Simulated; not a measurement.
# The antisite B_Be in LiBeBO3 (P-1) at charge 0, part 2 of 2

How does the lattice of LiBeBO3 (P-1) respond to B_Be at charge 0, and which states lie at the filling edge? The model is a cell of 96 host atoms with 1 Be taken out and 1 B put in.

Plane-wave PAW DFT, PBEsol; relaxation and single points of a defect supercell.

So far: Starting point; Relaxing the atoms, PBEsol.

## Step 3: Levels and charges at this geometry

Level of this step: plane-wave PAW DFT, PBEsol; single point of a neutral defect supercell on the structure relaxed with PBEsol; PAW set soft_1.

The relaxed structure is kept and the sampling changed to a 2×2×2 shifted mesh. This run also reports how far each state near the gap is spread, and the spin density at the nuclei.

The sampling is now a 2×2×2 shifted mesh.

File q0_M1.point/input.yaml:

```yaml
crystal:
  checkpoint: "../q0_M1.relax.run"
  host: checkpoint
basis:
  ecutwfc: 420
  xc_grid: 2
hamiltonian:
  xc: pbesol
  pseudopotentials: { kind: paw, paw: { folder: soft_1 }, xc_functional: pbe }
kpoints:
  mp_grid: { grid: [2, 2, 2], shift: [0.5, 0.5, 0.5] }
magnetization:
  spin_polarized: true
  initial_magnetization: 1
  spin_locking: { lock_magnetization: hard }
scf:
  occupations: { method: fermi_dirac, width: 0.01 }
  max_iter: 100
output:
  forces: true
  eigenvalues: true
  charged_corrections:
    epsilon: [[2.82, -0.01, -0.08], [-0.01, 2.88, -0.01], [-0.08, -0.01, 2.61]]
    static_epsilon: [[5.74, -0.09, 0.01], [-0.09, 5.74, 0.04], [0.01, 0.04, 6.81]]
    defect_position: [0.678543, 0.363654, 0.422026]
  eigenstates: { localisation: true }
  populations: true
  efg: {}
  band_densities: [{ bands: [v1, v1] }, { bands: [c1, c1] }]
  write_density: true
  write_potential: true
  volumetric_format: npy
checkpoint:
  read: "../q0_M1.relax.run"
  write: "../q0_M1.point.run"
  compress: false
  write_wavefunctions: false
  write_every: 100000
```

Command:

```bash
> dft run input.yaml --threads 4 --pin off --max-ram 7536MiB --backend cpu --events-out ev --progress --plain --runs-dir out
```

Numbers of over 12 decimals in the logs are rounded to 6 here.

The program printed:

```text
[...]
crystal.checkpoint: the structure is that of <dir>, a `relax` run, at its step 8: its result, under pbesol at a charge of 0 e; 96 atoms read, 0 with a starting moment; crystal.structure_sha256 for this input is
[...]
Crystal: 96 atoms, lattice volume = 811.361 Å³
Basis set: ecut = 420 eV, 15875 PW (Γ), exchange–correlation on 128×128×160 points (8 copies of the dense FFT grid, shifted against one another)
Bands: 305, of which v1, the nominal top of the filled ones, is band 209 counted from 1 (208 counted from 0)
Symmetry: 1 space group operations
[...]
k-points: 4 of 8 (time reversal used)
[...]
Stability of the state it starts from, as read at its close in the collinear treatment: not read negative (Ritz values of 1 − χ₀K, real part plus size of imaginary part, from 1.0 to 1.3, by its mixing steps under no symmetry); [...]
Starting moments: Σ|m| = 1 μB on 96 of 96 sites; this step starts from the density that it was given
[...]
iter 1 solved again at ethr=3.72e-8 eV; its pass at ethr=3.10e-3 eV (dr2=1.55e-4 eV) is discarded
[...]
SCF iter   6: F=-34237.467533 eV  HF=-34237.467533 eV  |F-HF|=1.32e-9  |Δ(HF+E_count)|=   2.16e-9  Δρ=3.49e-7 (↑3.49e-7 ↓3.22e-7)  dr2=2.50e-9  dr2_m=1.53e-10  M=1.000 μB ∫|m|=1.036 μB  ethr=1.22e-11  ⟨swp⟩=7.0  Hψ=10710  notcnv=0
SCF 1 converged in 6 iterations: F = -34237.467533 eV  dr2 = 2.50e-9
[...]
SCF converged after 6 iterations
[...]
Magnetization: 1.0000 μB (209.0000 up, 208.0000 down)
Absolute magnetization: 1.0354 μB (∫|ρ↑−ρ↓|, with the PAW one-centre terms)
[...]
Per-site moments (μB) at R_I (Å): [(-0.000185525, 0.804531), (0.000188998, 0.764511), (-0.000119428, 0.648640), [... 93 left out ...]
Free energy (F): -34237.467533 eV
[...]
Internal energy: -34237.467533 eV  (E = F + TS)
E sigma→0 (E₀):  -34237.467533 eV
Fermi energy:    7.809886 (↑ 8.365870, ↓ 6.006934) eV
[...]
--- Forces (eV/Å), atoms counted from 1 ---
  atom   1  Li     0.00400187     0.00632057    -0.00155227
  atom   2  Li     0.00084130    -0.00785288     0.00210652
  [... 2 atoms left out ...]
  atom   5  B     -0.00257190     0.00233903     0.01139266
  [... 12 atoms left out ...]
  atom  18  B      0.00134170    -0.00583919     0.00514207
  [... 32 atoms left out ...]
  atom  51  B      0.00687410     0.01208465    -0.00468591
  [... 1 atom left out ...]
  atom  53  B     -0.01462439     0.01599760    -0.01053174
  [... 3 atoms left out ...]
  atom  57  O      0.00037840    -0.00912990    -0.00891064
  [... 1 atom left out ...]
  atom  59  O      0.02130520     0.00481900    -0.00704153
  [... 4 atoms left out ...]
  atom  64  Be     0.00122553    -0.00761649    -0.00187855
  [... 7 atoms left out ...]
  atom  72  O     -0.01368557     0.00115296     0.00027826
  [... 4 atoms left out ...]
  atom  77  B     -0.02031968     0.00269501     0.00636093
  [... 1 atom left out ...]
  atom  79  O      0.00097923    -0.02094183     0.00856943
  [... 17 atoms left out ...]
  max |Σ_I F_I| component: 4.98e-6 eV/Å
--- PAW observables at the nuclei: V_zz in 10²¹ V/m², potentials from the cell's mean, atoms counted from 1 ---
  [... 8 lines on atoms farther from the defect left out ...]
  atom   5  B  V_zz =    +2.352034   η = 0.5802   by run symmetry: allowed
            electrostatic potential = -320.171457 V   contact ρ = 482.076211 e/Å³   contact ρ_s (e/Å³): all electrons +0.000555, valence +0.000614
  [... 24 lines on atoms farther from the defect left out ...]
  atom  18  B  V_zz =    +2.525878   η = 0.5396   by run symmetry: allowed
[...]
atom  51  B  V_zz =    -0.751510   η = 0.6663   by run symmetry: allowed
[...]
atom  53  B  V_zz =    -0.717255   η = 0.5305   by run symmetry: allowed
[...]
atom  57  O  V_zz =   +10.625047   η = 0.2374   by run symmetry: allowed
[...]
atom  59  O  V_zz =    +9.196636   η = 0.5359   by run symmetry: allowed
[...]
atom  64  Be V_zz =    +0.545438   η = 0.8304   by run symmetry: allowed
[...]
atom  72  O  V_zz =    -8.976558   η = 0.6973   by run symmetry: allowed
[...]
atom  77  B  V_zz =    +2.496763   η = 0.2503   by run symmetry: allowed
[...]
atom  79  O  V_zz =   +10.099329   η = 0.1346   by run symmetry: allowed
[...]
--- Band table (eV; the first three rows and the last of 8) ---
[...]
[... further k-points left out ...]
--- Löwdin populations: 96 sites ---
  site symbol       q [e]    m [muB]
     0     Li      2.2362     0.0006
     1     Li      2.2364     0.0018
  [... 2 atoms left out ...]
     4      B      2.5010     0.0003
  [... 12 atoms left out ...]
    17      B      2.4752     0.0005
  [... 32 atoms left out ...]
    50      B      2.4617     0.0144
  [... 1 atom left out ...]
    52      B      2.6687     0.3741
  [... 3 atoms left out ...]
    56      O      6.5295     0.0273
  [... 1 atom left out ...]
    58      O      6.5709     0.0002
  [... 4 atoms left out ...]
    63     Be      0.3833     0.0004
  [... 7 atoms left out ...]
    71      O      6.6042     0.0015
  [... 4 atoms left out ...]
    76      B      2.4846     0.0005
  [... 1 atom left out ...]
    78      O      6.4576     0.0003
  [... 17 atoms left out ...]
  spilling = 0.013291 (of n_electrons = 417.000000)
--- Band densities, each state counted as filled ---
  window                                       electrons  max residual (eV)  cut levels
  bands: [v1, v1]                    1.000000 + 1.000000             3.6e-4           0
  bands: [c1, c1]                    1.000000 + 1.000000             1.1e-4           0
```

It took 3.6 min on 4 threads of Arm Neoverse V1, shared host; peak memory 4.9 GiB; 13 min of CPU time.

In the SCF lines HF is the Harris–Foulkes energy and dr2 the Hartree energy of the density residual, in eV; the loop may stop once dr2 is under the threshold and the program's other checks hold. Hψ counts applications of the Hamiltonian.

Under PBEsol at a 2×2×2 shifted mesh the largest force component on this structure is 0.02 eV/Å.

From eigenstates.tsv, first k-point; energies on the run's zero. The participation number counts the atoms that a state is spread over, of 96; bands count from 0.

```csv
spin,band,energy (eV),occupation,participation,largest share on,share
down,202,3.196,1.00,35.9,O55,0.08
down,203,3.243,1.00,20.5,O55,0.16
down,204,3.307,1.00,20.6,O58,0.14
down,205,3.344,1.00,20.4,O80,0.09
down,206,3.456,1.00,4.9,O8,0.43
down,207,3.542,1.00,6.2,O10,0.29
down,208,8.464,0.00,6.8,B53,0.28
down,209,9.580,0.00,29.8,B77,0.09
down,210,9.822,0.00,53.6,B18,0.06
down,211,9.994,0.00,26.0,B5,0.12
down,212,10.072,0.00,36.3,B77,0.08
up,203,3.220,1.00,29.7,O55,0.08
up,204,3.282,1.00,21.5,O58,0.10
up,205,3.330,1.00,22.8,O80,0.07
up,206,3.372,1.00,9.8,O8,0.28
up,207,3.508,1.00,6.4,O10,0.28
up,208,7.137,1.00,6.6,B53,0.29
up,209,9.572,0.00,30.6,B18,0.09
up,210,9.803,0.00,52.6,B18,0.06
up,211,9.986,0.00,24.7,B5,0.13
up,212,10.069,0.00,35.5,B77,0.09
up,213,10.110,0.00,27.2,B18,0.12
```

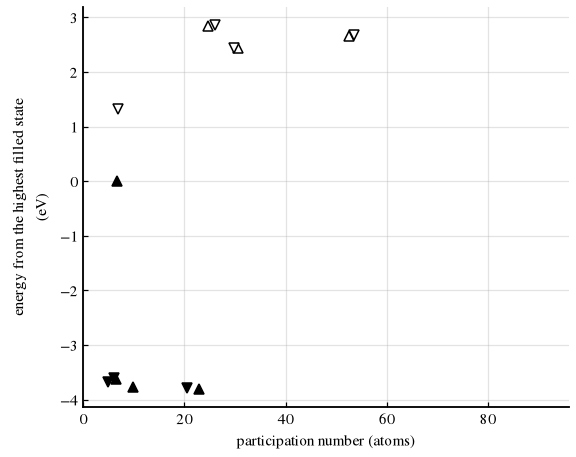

States next to the filling edge at the first k-point: energy against spread. Filled marks are occupied, open marks empty; triangles up and down are the spins.

Under PBEsol at the first k-point of a 2×2×2 shifted mesh, the highest filled state is spin up, spread over 7 of 96 atoms, and the lowest empty one, 1.33 eV above it, is spin down, spread over 7 of 96 atoms.

Löwdin populations of the atoms near the centre, and their excess over far atoms of the same element, which can also hold differences between inequivalent host sites (the log counts sites from 0):

```csv
atom,distance from the centre (Å),electrons,excess
B51,0.09,2.462,-0.048
O79,1.39,6.458,-0.382
O57,1.52,6.529,-0.310
O59,1.53,6.571,-0.269
O72,1.57,6.604,-0.235
Be64,2.34,0.383,-0.019
B77,2.59,2.485,-0.025
B18,2.60,2.475,-0.035
```

The largest moments in the atoms' spheres: B53 0.08, B6 0.05, O55 0.04, O8 0.04, O60 0.03, O11 0.03 μB.

Contact couplings A = (2/3) μ0 ge μB gN μN ρs / (2S h), for each element's most abundant magnetic isotope:

| atom | isotope | distance from the centre (Å) | contact spin density (e/Å³) | A (MHz) |
| --- | --- | --- | --- | --- |
| B53 | 11B | 2.81 | 0.782 | 166.3 |
| O57 | 17O | 1.52 | 0.852 | -76.6 |
| B6 | 11B | 4.61 | 0.316 | 67.1 |
| O11 | 17O | 3.73 | 0.552 | -49.6 |
| O60 | 17O | 4.52 | 0.543 | -48.8 |
| O10 | 17O | 5.61 | 0.431 | -38.7 |
| O8 | 17O | 4.92 | 0.294 | -26.4 |
| O55 | 17O | 3.28 | 0.293 | -26.4 |
| B51 | 11B | 0.09 | 0.0954 | 20.3 |
| Be16 | 9Be | 4.32 | 0.0436 | -4.1 |

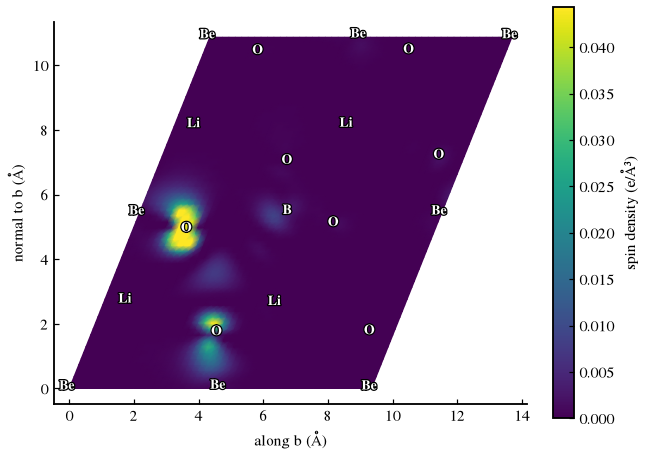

Spin density in the bc plane at fractional x = 0.679, through the centre, with atoms of Li and B and O and Be within 0.45 Å of it.

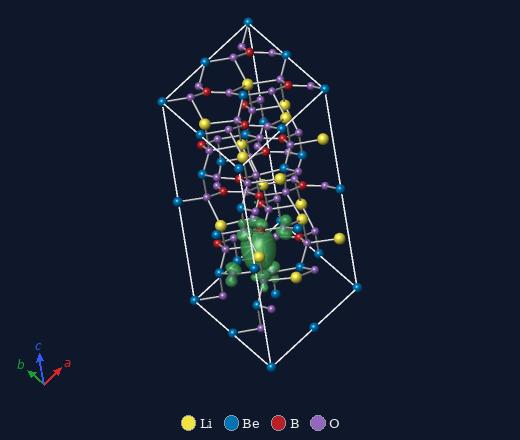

Surface of spin density = 0.026 e/Å³, which holds about 70 % of the integral of its size. Bonds to atoms that aren't drawn are left out.

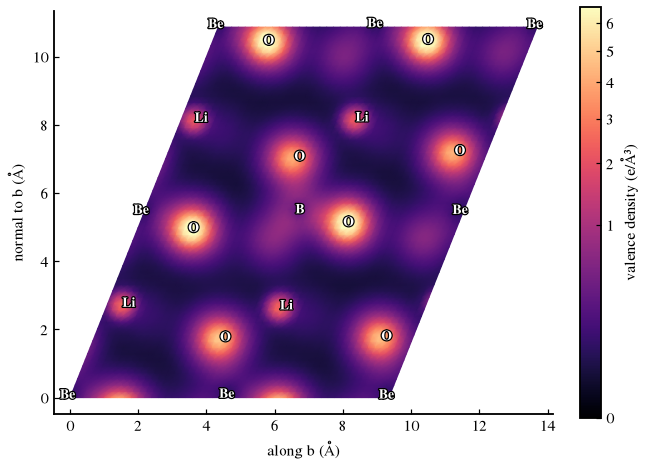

Valence density in the bc plane at fractional x = 0.679, through the centre, with atoms of Li and B and O and Be within 0.45 Å of it. It is the smooth field of the valence electrons, not physical close to the nuclei. The colour scale is stretched toward low values.

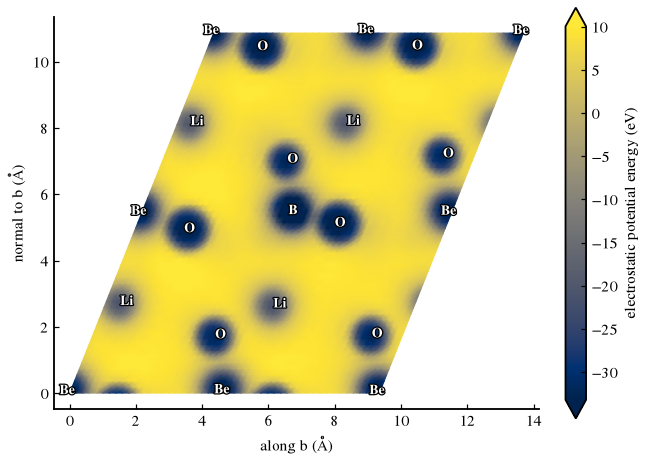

Electrostatic potential energy in the bc plane at fractional x = 0.679, through the centre, with atoms of Li and B and O and Be within 0.45 Å of it. With pseudopotentials it is smooth inside the atoms' cores, unlike the true potential.

From the caveats of place-levels on the PBEsol run of this state at a 2×2×2 shifted mesh, each cut to its opening words:

- charge 0 (1 μB): the far atoms show a dipole or second moment of the defect's charge, for which the correction takes or leaves out 0.151 eV: further moments aren't read, and [...]
- charge 0 (1 μB): its displacements don't fall off away from the defect: farther atoms stand 0.039 Å off the host's places

## Step 4: What came out

| Property | Result |
| --- | --- |
| charge | 0 |
| total moment | 1.00 μB, locked in the input |
| energy gained in the first finished relaxation of this state as set up | 4.72 eV, from the randomly displaced start |
| largest displacement from the ideal sites | 0.36 Å |
| neighbours of B51 | O 1.44, O 1.46, O 1.54, O 1.55, Be 2.34, B 2.56 Å |
| move of B51 off its site | 0.09 Å |
| highest filled state at the first k-point | spin up, spread over 7 of 96 atoms |
| lowest empty state at the first k-point | 1.33 eV above it, spin down, spread over 7 of 96 atoms |
| largest contact hyperfine coupling | 166 MHz (11B, B53) |

In words: At charge 0 the cell relaxes by 4.72 eV from its start (a figure that depends in part on that start) in its first finished relaxation; after the last one (PBEsol) atoms stand up to 0.36 Å from the ideal sites; at the first k-point the highest filled state is spread over 7 of 96 atoms and the lowest empty one lies 1.33 eV above it. place-levels (PBEsol) holds charge 0 at 1 μB, and puts (+1/0) at 4.87 eV above the valence top, with a gap of 6.14 eV. The energy fell by 4.722 eV from the randomly displaced start; against the sites as typed, B6 ends farthest off, by 0.36 Å, once the mean shift is taken out. What this leaves open: PBEsol makes the gap too small and tends to spread out bound carriers.

[Logs are printed without paths, hosts, clocks, repeated set-up lines and the standing remarks that a program may print on its own settings, such as how far it seeks lower states.]

[Hosts, paths, dates, database ids (printed as entryN), source tags and the programs' standing remarks are cut or masked in the printed files.]

[A defect's name tells the site on which it was built; relaxed atoms can leave that site.]

[For some hosts the program warned that the k-mesh of the response run may be too coarse for force constants and the static dielectric constant; such warnings are not shown here.]
